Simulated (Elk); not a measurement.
# Which kernel shows the exciton? All-electron spectra of SrTe (Fm-3m), part 2 of 2

Wanted: ε₂ and ε(0) of SrTe (Fm-3m) at five levels, with cost.

Elk 11.2.3 (patched build); PBE with a scissors shift, linear response and BSE, all-electron APW+lo. Known limits of the many-body steps: not at the basis limit; bindings not settled in the k mesh.

So far. Step 8 (Adiabatic LDA kernel): ε(0) = 5.49, tallest peak 7.89 at 4.65 eV. Step 10 (BSE): ε(0) = 5.52, tallest peak 10.2 at 3.15 eV; lowest state 2.720 eV.

**11. BSE, triplet (no exchange term)**

Level of this step: Bethe-Salpeter equation on PBE with a scissors shift, all-electron APW+lo (Elk).

Input file elk.in:

```
tasks
  185
  186
  187

xctype
  20

rgkmax
  8.5

gmaxvr
  18.0

lmaxapw
  10

lmaxo
  8

nxlo
  2

lorbcnd
  .true.

autolinengy
  .true.

tshift
  .false.

ngridk
  4 4 4

vkloff
  0.05 0.15 0.25

nempty
  10

swidth
  0.00551

scissor
  0.02254

gmaxrf
  2.5

wplot
  242 100 0
  0.0 0.4450

optcomp
  1 1
  2 2
  3 3

nvbse
  3

ncbse
  3

hxbse
  .false.

sppath
  './'

avec
  0.0000000000 6.3416096560 6.3416096560
  6.3416096560 -0.0000000000 6.3416096560
  6.3416096560 6.3416096560 0.0000000000

atoms
  2
  'Sr.in'
  1
  0.0000000000 0.0000000000 0.0000000000
  'Te.in'
  1
  0.5000000000 0.5000000000 0.5000000000
```

On the command line:

```bash
$ OMP_NUM_THREADS=4 elk > log
```

Numbers of over 12 decimals in the logs are rounded to 6 here.

The log of the run:

```text
┌─────────────────────────────────┐
│ Elk code version 11.2.3 started │
└─────────────────────────────────┘

Info(readinput): the functional depends on the density's gradient
 muffin-tin radial points multiplied by    2.00000
 (not where nrmtscf is given)

┌────────────────────┐
│ Current task : 185 │
└────────────────────┘

Info(writehmlbse): setting up BSE Hamiltonian matrix
Info(hmldbse): 1 of 64 k-points
Info(hmldbse): 2 of 64 k-points
[... further progress lines ...]

Info(writehmlbse): BSE Hamiltonian matrix written to HMLBSE.OUT

┌────────────────────┐
│ Current task : 186 │
└────────────────────┘
Info(writeevbse): diagonalising the BSE Hamiltonian matrix

Info(writeevbse):
 BSE eigenvectors and eigenvalues written to EVBSE.OUT
 BSE eigenvalues written to EIGVAL_BSE.OUT

┌────────────────────┐
│ Current task : 187 │
└────────────────────┘

Info(dielectric_bse):
 dielectric tensor written to EPSILON_BSE_ij.OUT
 for components
  i = 1, j = 1
  i = 2, j = 2
  i = 3, j = 3

┌──────────────────┐
│ Elk code stopped │
└──────────────────┘
```

Elapsed: 39 s, on 4 threads of Arm Neoverse V2, shared host; peak memory 0.21 GiB.

The lowest triplet lies at 2.682 eV; without spin-orbit coupling triplets are dark, so no spectrum is read.

**12. BSE, no direct term**

Changes to elk.in since step 11:

```diff
@@ -65,3 +65,3 @@
 
-hxbse
+hdbse
   .false.
```

On the command line:

```bash
$ OMP_NUM_THREADS=4 elk > log
```

The log of the run:

```text
┌─────────────────────────────────┐
│ Elk code version 11.2.3 started │
└─────────────────────────────────┘

Info(readinput): the functional depends on the density's gradient
 muffin-tin radial points multiplied by    2.00000
 (not where nrmtscf is given)

┌────────────────────┐
│ Current task : 185 │
└────────────────────┘

Info(writehmlbse): setting up BSE Hamiltonian matrix
Info(hmlxbse): 1 of 64 k-points
Info(hmlxbse): 2 of 64 k-points
[... further progress lines ...]

Info(writehmlbse): BSE Hamiltonian matrix written to HMLBSE.OUT

┌────────────────────┐
│ Current task : 186 │
└────────────────────┘
Info(writeevbse): diagonalising the BSE Hamiltonian matrix

Info(writeevbse):
 BSE eigenvectors and eigenvalues written to EVBSE.OUT
 BSE eigenvalues written to EIGVAL_BSE.OUT

┌────────────────────┐
│ Current task : 187 │
└────────────────────┘

Info(dielectric_bse):
 dielectric tensor written to EPSILON_BSE_ij.OUT
 for components
  i = 1, j = 1
  i = 2, j = 2
  i = 3, j = 3

┌──────────────────┐
│ Elk code stopped │
└──────────────────┘
```

The job ended after 9.9 s (4 threads; peak memory 0.23 GiB; 53 s of CPU time).

ε(0) = 4.56, tallest peak 8.56 at 7.11 eV; lowest state 3.154 eV.

**13. BSE, fewer transitions**

Changes to elk.in since step 12:

```diff
@@ -60,9 +60,6 @@
 nvbse
-  3
+  2
 
 ncbse
-  3
-
-hdbse
-  .false.
+  2
```

On the command line:

```bash
$ OMP_NUM_THREADS=4 elk > log
```

The log of the run:

```text
┌─────────────────────────────────┐
│ Elk code version 11.2.3 started │
└─────────────────────────────────┘

Info(readinput): the functional depends on the density's gradient
 muffin-tin radial points multiplied by    2.00000
 (not where nrmtscf is given)

┌────────────────────┐
│ Current task : 185 │
└────────────────────┘

Info(writehmlbse): setting up BSE Hamiltonian matrix
Info(hmlxbse): 1 of 64 k-points
Info(hmlxbse): 4 of 64 k-points
[... further progress lines ...]

Info(writehmlbse): BSE Hamiltonian matrix written to HMLBSE.OUT

┌────────────────────┐
│ Current task : 186 │
└────────────────────┘
Info(writeevbse): diagonalising the BSE Hamiltonian matrix

Info(writeevbse):
 BSE eigenvectors and eigenvalues written to EVBSE.OUT
 BSE eigenvalues written to EIGVAL_BSE.OUT

┌────────────────────┐
│ Current task : 187 │
└────────────────────┘

Info(dielectric_bse):
 dielectric tensor written to EPSILON_BSE_ij.OUT
 for components
  i = 1, j = 1
  i = 2, j = 2
  i = 3, j = 3

┌──────────────────┐
│ Elk code stopped │
└──────────────────┘
```

The job ended after 31 s (4 threads; peak memory 0.21 GiB).

ε(0) = 4.60, tallest peak 9.26 at 3.90 eV; lowest state 2.724 eV.

**14. BSE, beyond Tamm-Dancoff**

Changes to elk.in since step 13:

```diff
@@ -60,6 +60,9 @@
 nvbse
-  2
+  3
 
 ncbse
-  2
+  3
+
+bsefull
+  .true.
```

On the command line:

```bash
$ OMP_NUM_THREADS=4 elk > log
```

The log of the run:

```text
┌─────────────────────────────────┐
│ Elk code version 11.2.3 started │
└─────────────────────────────────┘

Info(readinput): the functional depends on the density's gradient
 muffin-tin radial points multiplied by    2.00000
 (not where nrmtscf is given)

┌────────────────────┐
│ Current task : 185 │
└────────────────────┘

Info(writehmlbse): setting up BSE Hamiltonian matrix
Info(hmlxbse): 2 of 64 k-points
Info(hmlxbse): 1 of 64 k-points
[... further progress lines ...]

Info(writehmlbse): BSE Hamiltonian matrix written to HMLBSE.OUT

┌────────────────────┐
│ Current task : 186 │
└────────────────────┘
Info(writeevbse): diagonalising the BSE Hamiltonian matrix

Info(writeevbse):
 BSE eigenvectors and eigenvalues written to EVBSE.OUT
 BSE eigenvalues written to EIGVAL_BSE.OUT

┌────────────────────┐
│ Current task : 187 │
└────────────────────┘

Info(dielectric_bse):
 dielectric tensor written to EPSILON_BSE_ij.OUT
 for components
  i = 1, j = 1
  i = 2, j = 2
  i = 3, j = 3

┌──────────────────┐
│ Elk code stopped │
└──────────────────┘
```

Wall time 84 s (4 threads); peak memory 0.24 GiB; 5.6 min of CPU time.

ε(0) = 5.53, tallest peak 10.2 at 3.15 eV; lowest state 2.719 eV.

**15. BSE, a keyword of another program**

Changes to elk.in since step 14:

```diff
@@ -65,4 +65,4 @@
 
-bsefull
-  .true.
+nbandso
+  4
```

On the command line:

```bash
$ OMP_NUM_THREADS=4 elk > log
```

The log of the run:

```text
┌─────────────────────────────────┐
│ Elk code version 11.2.3 started │
└─────────────────────────────────┘

Error(readinput): invalid block name : nbandso
```

It took 0.01 s on 4 threads; peak memory 0.05 GiB.

The run stopped with an error after 0.01 s.

The program's words: Error(readinput): invalid block name : nbandso

The fault put into this input: a keyword that this program doesn't know.

**16. The spectra together**

All on the shifted 4×4×4 mesh, broadened by 0.15 eV. Times are wall times on 4 threads of Arm Neoverse V2, shared host, good to a factor of about two. BSE times leave out the screening step.

| level | ε(0) | tallest peak (eV) | height | lowest state (eV) | binding (eV) | time |
| --- | --- | --- | --- | --- | --- | --- |
| independent particles | 6.11 | 4.65 | 9.42 | - | - | 1.8 s |
| RPA with local fields | 5.33 | 4.65 | 7.78 | - | - | 6.1 s |
| bootstrap kernel | 5.94 | 4.40 | 9.67 | - | - | 6.2 s |
| adiabatic LDA kernel | 5.49 | 4.65 | 7.89 | - | - | 9 s |
| BSE | 5.52 | 3.15 | 10.2 | 2.720 | 0.427 | 48 s |
| BSE, triplet (no exchange term) | - | - | - | 2.682 | 0.464 | 39 s |
| BSE, no direct term | 4.56 | 7.11 | 8.56 | 3.154 | -0.008 | 9.9 s |
| BSE, fewer transitions | 4.60 | 3.90 | 9.26 | 2.724 | 0.422 | 31 s |
| BSE, beyond Tamm-Dancoff | 5.53 | 3.15 | 10.2 | 2.719 | 0.427 | 84 s |

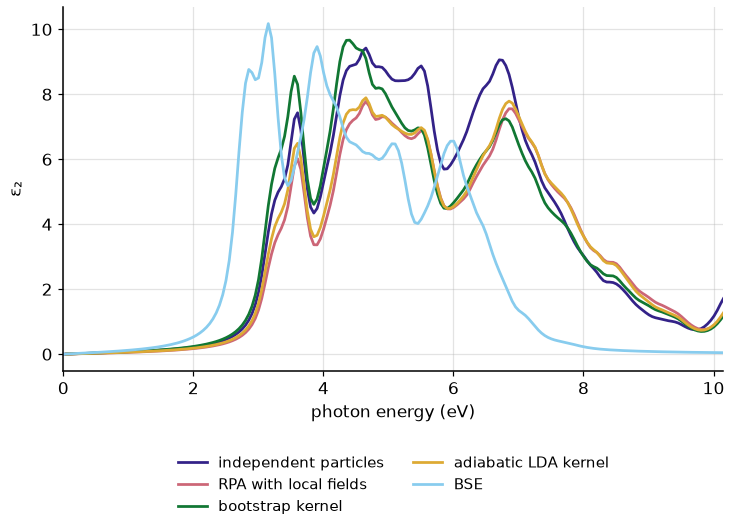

ε₂ at each level.

**17. Results**

| Quantity | Value |
| --- | --- |
| PBE gap | 1.78 eV |
| TB09 gap | 2.45 eV (loop not fully converged; the shift rests on it) |
| lowest exciton, BSE | 2.72 eV (not settled in the k mesh) |
| kernel nearest to BSE | bootstrap kernel |

In words: Judged by the weight under ε₂ up to 1 eV above the direct gap, bootstrap kernel comes nearest to BSE (58 % of it); the others hold 51 % (independent particles), 43 % (adiabatic LDA kernel) and 39 % (RPA with local fields). BSE puts the lowest exciton at 2.72 eV, 0.43 eV under the least direct gap on this mesh; one mesh cell's Coulomb term is 0.45 eV, so the binding is not shown settled. Local fields lower ε(0) from 6.11 to 5.33. BSE gives 5.52 from its narrow window of bands, against 4.56 without the direct term. No kernel puts its tallest peak under the direct gap; smaller peaks under it are not judged by this test. The variant «triplet (no exchange term)» moves the lowest state by −0.037 eV. The variant «no direct term» moves the lowest state by +0.434 eV. The variant «fewer transitions» moves the lowest state by +0.005 eV. The variant «beyond Tamm-Dancoff» moves the lowest state by under 1 meV. The mesh is coarse, so peak shapes are jagged and only trends between levels carry over. The shifted mesh breaks the symmetry, so axes that should agree can differ.

[Paths, hosts, dates, memory and timing lines, banners, echoed tables and standing remarks are left out of the program output.]

[Logs are printed without paths, hosts, clocks, repeated set-up lines and the standing remarks that a program may print on its own settings, such as how far it seeks lower states.]

[Runs of the session that timed out or met a known fault of the program may be left out.]

[Hosts, paths, dates, database ids (printed as entryN), source tags and the programs' standing remarks are cut or masked in the printed files.]
